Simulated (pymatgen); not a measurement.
# Simulated neutron powder pattern of YCo₂

YCo₂, cubic, space group Fd3̄m (No. 227), with a = 7.215 Å. The neutron powder pattern was calculated from the crystal structure from 0° to 150° for neutrons of 1.594 Å (kinematic theory, the nuclei alone scatter, B factors of 1.0 to 1.6 Å²). Lines under 0.5 % of the strongest are left out.

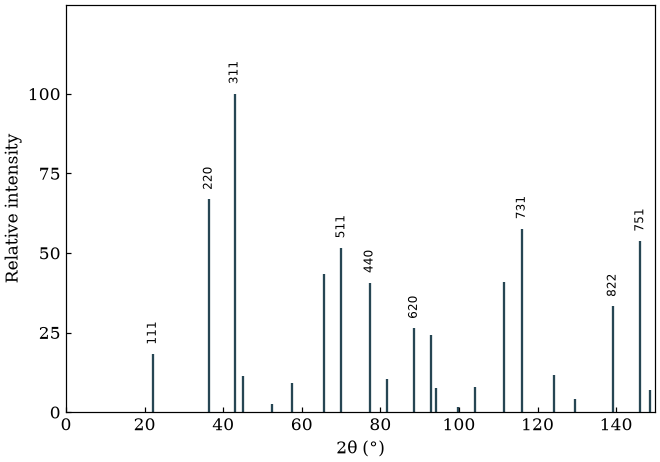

The highest line, (311), stands at 2θ = 42.98° (d = 2.175 Å). The next strongest, (220) at 36.41°, reaches 67 % of it. In a cubic cell a = d√(h² + k² + l²); (511) at 70.06° has d = 1.3885 Å and so gives a = 1.3885 × √27 = 7.215 Å. Mixed indices such as (100) or (110) don't occur, because the cell is face-centred.

The nine strongest lines:

| 2θ (°) | d (Å) | hkl | planes | relative intensity |
| --- | --- | --- | --- | --- |
| 36.41 | 2.551 | 220 | 12 | 67 |
| 42.98 | 2.175 | 311 | 24 | 100 |
| 65.53 | 1.473 | 422 | 24 | 43 |
| 70.06 | 1.389 | 511 | 32 | 52 |
| 77.35 | 1.275 | 440 | 12 | 41 |
| 111.51 | 0.964 | 642 | 48 | 41 |
| 116.10 | 0.939 | 731 | 72 | 58 |
| 139.21 | 0.850 | 822 | 36 | 33 |
| 146.13 | 0.833 | 751 | 56 | 54 |

Cost of the run (pymatgen, neutron powder pattern, YCo2): 1.1 s of wall time on 1 thread of AMD EPYC 9R45 (Zen 5), shared host.
